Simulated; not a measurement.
# Li on the K site in KF: levels by LDA and G0W0, part 2 of 2

Wanted: localised states, quasiparticle levels and excitons of Li on the K site in KF.

LDA, HSE06 and G0W0 in a supercell, plane waves, PAW. Known limits of the many-body steps: not at the basis limit.

So far. Step 3 (The perfect supercell: G0W0): The gap on the mesh goes from 5.81 eV to 9.51 eV, a correction of +3.71 eV. Between the two edge states, bare exchange in place of the xc potential would open the gap by 12.33 eV, and correlation takes back 8.62 eV. Step 4 (The perfect supercell: HSE06): The gap stands +2.38 eV against LDA.

## (7) The defect cell: G0W0, 2×2×2 mesh, 726 empty bands, screening to 90 eV, PAW set soft_1 files

This step: G0W0 on LDA, plane waves, PAW; PAW set soft_1.

input.yaml

```yaml
crystal:
  lattice:
    - [-5.3437, 5.3437, 5.3437]
    - [5.3437, -5.3437, 5.3437]
    - [5.3437, 5.3437, -5.3437]
  atoms:
    - { symbol: Li, position: [0.0, 0.0, 0.0] }
    - { symbol: K, position: [0.2458034982, 0.2458034982, 0.4916069965] }
    - { symbol: K, position: [0.5, 0.5, 0.0] }
    - { symbol: K, position: [0.7541965018, 0.7541965018, 0.5083930035] }
    - { symbol: K, position: [0.2458034982, 0.4916069965, 0.2458034982] }
    - { symbol: K, position: [0.5083930035, 0.7541965018, 0.7541965018] }
    - { symbol: K, position: [0.7541965018, 0.0, 0.2458034982] }
    - { symbol: K, position: [0.0, 0.2458034982, 0.7541965018] }
    - { symbol: K, position: [0.5, 0.0, 0.5] }
    - { symbol: K, position: [0.7541965018, 0.2458034982, 0.0] }
    - { symbol: K, position: [0.0, 0.5, 0.5] }
    - { symbol: K, position: [0.2458034982, 0.7541965018, 0.0] }
    - { symbol: K, position: [0.7541965018, 0.5083930035, 0.7541965018] }
    - { symbol: K, position: [0.0, 0.7541965018, 0.2458034982] }
    - { symbol: K, position: [0.2458034982, 0.0, 0.7541965018] }
    - { symbol: K, position: [0.4916069965, 0.2458034982, 0.2458034982] }
    - { symbol: F, position: [0.5, 0.5, 0.5] }
    - { symbol: F, position: [0.7708678744, 0.7708678744, 0.0] }
    - { symbol: F, position: [0.0, 0.0, 0.5] }
    - { symbol: F, position: [0.2291321256, 0.2291321256, 0.0] }
    - { symbol: F, position: [0.7708678744, 0.0, 0.7708678744] }
    - { symbol: F, position: [0.0, 0.2291321256, 0.2291321256] }
    - { symbol: F, position: [0.25, 0.5, 0.75] }
    - { symbol: F, position: [0.5, 0.75, 0.25] }
    - { symbol: F, position: [0.0, 0.5, 0.0] }
    - { symbol: F, position: [0.25, 0.75, 0.5] }
    - { symbol: F, position: [0.5, 0.0, 0.0] }
    - { symbol: F, position: [0.75, 0.25, 0.5] }
    - { symbol: F, position: [0.2291321256, 0.0, 0.2291321256] }
    - { symbol: F, position: [0.5, 0.25, 0.75] }
    - { symbol: F, position: [0.75, 0.5, 0.25] }
    - { symbol: F, position: [0.0, 0.7708678744, 0.7708678744] }
kpoints:
  mp_grid: { grid: [2, 2, 2] }
hamiltonian:
  xc: lda
  pseudopotentials: { kind: paw, paw: { folder: soft_1 }, xc_functional: pbe }
scf:
  occupations: { method: fixed }
gw:
  n_empty_bands: 726
  ecut_chi: 90.0
  qp_bands: [v5, c5]
  screening: { model: contour_deformation }
```

Command:

```console
> dft run input.yaml --threads 4 --pin off --max-ram 17510MiB --backend cpu --events-out ev --progress --plain --runs-dir out
```

Numbers of over 12 decimals in the logs are rounded to 6 here.

The program printed:

```text
[...]
Crystal: 32 atoms, lattice volume = 610.360 Å³
Basis set: ecut = 420 eV, 11993 PW (Γ)
Bands: 157, of which v1, the nominal top of the filled ones, is band 125 counted from 1 (124 counted from 0)
Symmetry: 48 space group operations
[...]
k-points: 3 of 8
[...]
SCF iter   1: F=—  HF=-35445.446662 eV  |F-HF|=—  |Δ(HF+E_count)|=         —  Δρ=2.17e-1  dr2=2.56e2  ethr=3.10e-3  ⟨swp⟩=4.3  Hψ=1504  notcnv=0  defer=86
[...]
SCF iter  11: F=-35388.153342 eV  HF=-35388.153342 eV  |F-HF|=3.38e-9  |Δ(HF+E_count)|=   1.48e-7  Δρ=3.02e-6  dr2=8.36e-8  ethr=4.00e-11  ⟨swp⟩=13.7  Hψ=2953  notcnv=0
SCF 1 converged in 11 iterations: F = -35388.153342 eV  dr2 = 8.36e-8
[...]
G₀W₀ screening: q 1/3
[... further progress lines ...]
[...]
SCF converged after 11 iterations
Free energy (F): -35388.153342 eV
[...]
Internal energy: -35388.153342 eV  (E = F + TS)
E sigma→0 (E₀):  -35388.153342 eV
Fermi energy:    0.754177 eV
[...]
--- Band table (eV) ---
  k-point 0: bands = [... 121 lower, 0.7057, 0.7542, 0.7542, 0.7542, 6.3958, 8.6587, 8.6587, 8.6587, ... 28 higher]
  k-point 1: bands = [... 121 lower, 0.6703, 0.6771, 0.7029, 0.7216, 7.3999, 7.4837, 8.6789, 8.9031, ... 28 higher]
  k-point 2: bands = [... 121 lower, 0.7056, 0.7217, 0.7217, 0.7217, 8.1254, 8.1254, 8.1399, 8.2683, ... 28 higher]
[...]
0   121      0.7057   -30.5936     5.5927   -23.0027  0.7815    -1.3485    -1.2925  root
     0   122      0.7057   -30.5936     5.5927   -23.0027  0.7815    -1.3485    -1.2925  root
     0   123      0.7542   -30.6852     5.6218   -23.0852  0.7812    -1.2784    -1.2241  root
     0   124      0.7542   -30.6852     5.6218   -23.0852  0.7812    -1.2784    -1.2241  root
     0   125      0.7542   -30.6852     5.6218   -23.0852  0.7812    -1.2784    -1.2241  root
     0   126      6.3958    -4.8851    -2.9543    -9.5562  0.8889     8.1299     8.1126  root
     0   127      8.6587    -3.9014    -3.0640    -9.2509  0.8862    10.9809    10.9443  root
     0   128      8.6587    -3.9014    -3.0640    -9.2509  0.8862    10.9809    10.9443  root
     0   129      8.6587    -3.9014    -3.0640    -9.2509  0.8862    10.9809    10.9443  root
     0   130      9.1552    -6.3965    -2.9511   -11.4321  0.8724    11.2736    11.2398  root
     1   121      0.6372   -30.1619     5.4913   -22.6791  0.7812    -1.4099    -1.3543  root
     1   122      0.6703   -30.4155     5.5708   -22.8449  0.7817    -1.3858    -1.3295  root
     1   123      0.6771   -30.4548     5.5691   -22.8851  0.7819    -1.3798    -1.3236  root
     1   124      0.7029   -30.5345     5.5995   -22.9452  0.7817    -1.3421    -1.2869  root
[...]
2   126      8.1254    -5.9337    -2.9566   -10.7997  0.8793    10.0597    10.0348  root
     2   127      8.1254    -5.9337    -2.9566   -10.7997  0.8793    10.0597    10.0348  root
     2   128      8.1399    -5.6544    -2.9415   -10.5267  0.8798    10.0964    10.0706  root
     2   129      8.2683    -5.8845    -2.9825   -10.7927  0.8797    10.2192    10.1940  root
     2   130      8.2683    -5.8845    -2.9825   -10.7927  0.8797    10.2192    10.1940  root
```

It took 5.6 min on 4 threads of Arm Neoverse V2, shared host; peak memory 6 GiB.

This step gave:

| Item | Value |
| --- | --- |
| bands summed | 851 |
| RPA ε∞ on this mesh (eigenvalues) | 1.946, 1.946, 1.946 |
| plane waves in the screening matrix | 1205 |
| q-points in the mesh | 8 |
| G0W0, highest filled to lowest empty level | 9.337 eV |
| k of the highest filled level | 0, 0, 0 |
| k of the lowest empty level | 0, 0, 0 |
| the same at the start | 5.642 eV |
| Z of the highest filled level | 0.7812 |
| Z of the lowest empty level | 0.8889 |
| least direct G0W0 gap on the computed points | 9.337 eV |

The gap on the mesh goes from 5.64 eV to 9.34 eV, a correction of +3.70 eV. Between the two edge states, bare exchange in place of the xc potential would open the gap by 12.27 eV, and correlation takes back 8.58 eV.

Limits: finite bands, cutoff and mesh. v1 is the top filled band, c1 the lowest empty one. Levels before and after the correction, in eV, zero at the valence-band top of each column:

|  | conduction bottom | valence top |
| --- | --- | --- |
| Kohn-Sham | 5.64 | 0.00 |
| G0W0 | 9.34 | 0.00 |

|  | level | occupation | energy (eV) |
| --- | --- | --- | --- |
| Kohn-Sham | Γ v5-v4 | 2 | -0.048 |
| Kohn-Sham | Γ v3-v1 | 2 | 0.000 |
| Kohn-Sham | Γ c1 | 0 | 5.642 |
| Kohn-Sham | Γ c2-c4 | 0 | 7.905 |
| Kohn-Sham | Γ c5 | 0 | 8.401 |
| G0W0 | Γ v5-v4 | 2 | -0.068 |
| G0W0 | Γ v3-v1 | 2 | 0.000 |
| G0W0 | Γ c1 | 0 | 9.337 |
| G0W0 | Γ c2-c4 | 0 | 12.168 |
| G0W0 | Γ c5 | 0 | 12.464 |

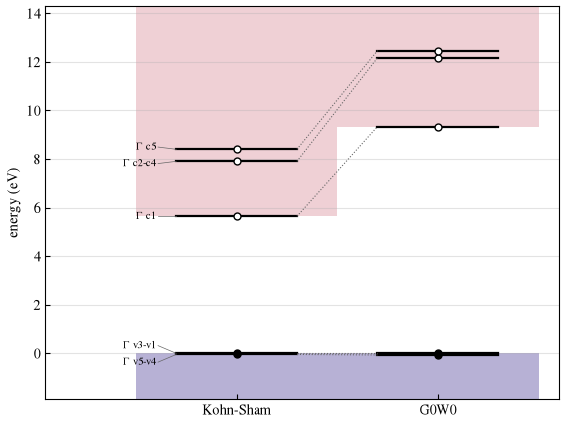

Levels before and after the correction. Shaded: valence and conduction bands. Filled marks are occupied levels, open marks empty ones.

## (8) The defect cell: HSE06

This step: DFT, HSE06, plane waves, PAW; PAW set soft_1.

Edit input.yaml of step 7 so:

```diff
@@ -41,10 +41,8 @@
 hamiltonian:
-  xc: lda
-  pseudopotentials: { kind: paw, paw: { folder: soft_1 }, xc_functional: pbe }
+  xc: hse06
+  pseudopotentials: { kind: paw, paw: { folder: soft_1 } }
 scf:
   occupations: { method: fixed }
-gw:
-  n_empty_bands: 726
-  ecut_chi: 90.0
-  qp_bands: [v5, c5]
-  screening: { model: contour_deformation }
+  n_extra_bands: 7
+output:
+  eigenvalues: true
```

The program printed:

```text
[...]
Crystal: 32 atoms, lattice volume = 610.360 Å³
Basis set: ecut = 420 eV, 11993 PW (Γ)
Bands: 132, of which v1, the nominal top of the filled ones, is band 125 counted from 1 (124 counted from 0)
Symmetry: 48 space group operations
[...]
k-points: 3 of 8
[...]
SCF iter   1: F=—  HF=-36294.854358 eV  |F-HF|=—  |Δ(HF+E_count)|=         —  Δρ=1.92e-1  dr2=2.00e2  ethr=1.00e-1  ⟨swp⟩=7.0  Hψ=1300  notcnv=0
[...]
SCF iter   7: F=-36247.223334 eV  HF=-36247.223659 eV  |F-HF|=3.25e-4  |Δ(HF+E_count)|=   2.53e-3  Δρ=4.45e-4  dr2=7.18e-4  ethr=1.89e-6  ⟨swp⟩=5.7  Hψ=1120  notcnv=0  defer=8
SCF 1 stopped early in 7 iterations: F = -36247.223334 eV  dr2 = 7.18e-4
[...]
Frozen-core exchange: fock
SCF iter   1: F=—  HF=-36257.458565 eV  |F-HF|=—  |Δ(HF+E_count)|=         —  Δρ=7.56e-3  dr2=4.46e-1  ethr=2.87e-6  ⟨swp⟩=8.3  Hψ=2054  notcnv=0
[...]
SCF iter   6: F=-36257.375786 eV  HF=-36257.375797 eV  |F-HF|=1.13e-5  |Δ(HF+E_count)|=   2.03e-4  Δρ=5.68e-5  dr2=1.52e-5  ethr=9.16e-8  ⟨swp⟩=4.0  Hψ=1151  notcnv=0
SCF 2 stopped early in 6 iterations: F = -36257.375786 eV  dr2 = 1.52e-5
[...]
hybrid outer 1: dexx = +6.700e-2 eV, tail = 1.34e-4 eV
[...]
Frozen-core exchange: fock
SCF iter   1: F=—  HF=-36257.377480 eV  |F-HF|=—  |Δ(HF+E_count)|=         —  Δρ=1.00e-4  dr2=2.16e-5  ethr=2.68e-7  ⟨swp⟩=3.3  Hψ=937  notcnv=0
[...]
SCF iter   4: F=-36257.377480 eV  HF=-36257.377480 eV  |F-HF|=3.85e-8  |Δ(HF+E_count)|=   9.81e-7  Δρ=3.15e-6  dr2=4.89e-8  ethr=6.80e-11  ⟨swp⟩=6.7  Hψ=1250  notcnv=0  defer=3
SCF 3 converged in 4 iterations: F = -36257.377480 eV  dr2 = 4.89e-8
[...]
Free energy (F): -36257.377481 eV
Frozen-core exchange: fock
[...]
Internal energy: -36257.377481 eV  (E = F + TS)
E sigma→0 (E₀):  -36257.377481 eV
Fermi energy:    -0.384332 eV
[...]
--- Band table (eV) ---
  k-point 0: bands = [... 121 lower, -0.4375, -0.3843, -0.3843, -0.3843, 7.6080, 9.9078, 9.9078, 9.9078, ... 3 higher]
  k-point 1: bands = [... 121 lower, -0.4672, -0.4617, -0.4351, -0.4120, 8.6140, 8.6943, 9.9196, 10.1569, ... 3 higher]
  k-point 2: bands = [... 121 lower, -0.4258, -0.4180, -0.4180, -0.4180, 9.3551, 9.3637, 9.3637, 9.5225, ... 3 higher]
```

The job ended after 72 s (4 threads; peak memory 5.3 GiB).

This step gave:

```yaml
highest_filled_to_lowest_empty_level: 7.992 eV
highest_filled_level_at: k = Γ
lowest_empty_level_at: k = Γ
least_direct_gap: 7.992 eV
exact_exchange_fraction: 0.25
```

The gap stands +2.35 eV against LDA.

## (9) Levels and corrections

Bands near the gap of the defect cell: share of density within 3 Å of the centre, width over the mesh, and mean G0W0 correction less that of v1. Within a degenerate set only the sum of the shares has meaning.

| band | share near centre | LDA width (eV) | mean correction (eV) | Z |
| --- | --- | --- | --- | --- |
| v5 | 0.74 | 0.07 | −0.01 | 0.78 |
| v4 | 0.63 | 0.04 | −0.01 | 0.78 |
| v3 | 0.54 | 0.08 | −0.01 | 0.78 |
| v2 | 0.37 | 0.05 | −0.002 | 0.78 |
| v1 | 0.48 | 0.03 | +0.00 | 0.78 |
| c1 | 0.11 | 1.73 | +3.80 | 0.88 |
| c2 | 0.18 | 1.17 | +3.99 | 0.88 |
| c3 | 0.14 | 0.54 | +4.07 | 0.88 |
| c4 | 0.06 | 0.63 | +4.08 | 0.88 |
| c5 | 0.15 | 0.89 | +4.01 | 0.88 |

| level | gap, perfect (eV) | highest filled to lowest empty, defect cell (eV) |
| --- | --- | --- |
| LDA | 5.81 | 5.64 |
| HSE06 | 8.18 | 7.99 |
| G0W0 | 9.51 | 9.34 |

## (10) Results

| Quantity | Value |
| --- | --- |
| LDA, defect cell | 5.64 eV |
| HSE06, defect cell | 7.99 eV |
| G0W0, defect cell | 9.34 eV |
| G0W0, perfect cell | 9.51 eV |
| supercell | 32 atoms, 2×2×2 mesh |
| known limits | not at the basis limit |

Bands v5 and v4 gather near the defect (share of density 0.74 and 0.63, against 0.18 of the volume). G0W0 opens the host gap by +3.71 eV and the separation of highest filled and lowest empty level in the defect cell by +3.70 eV. Levels are vertical, at one geometry; charge transition levels would need relaxation in each state.

[Paths, hosts, dates, memory and timing lines, banners, echoed tables and standing remarks are left out of the program output.]

[Logs are printed without paths, hosts, clocks, repeated set-up lines and the standing remarks that a program may print on its own settings, such as how far it seeks lower states.]

[Runs of the session that timed out or met a known fault of the program may be left out.]

[Cells called generated may have been cut or substituted from an entry of the Crystallography Open Database or the Materials Project.]

[Hosts, paths, dates, database ids (printed as entryN), source tags and the programs' standing remarks are cut or masked in the printed files.]
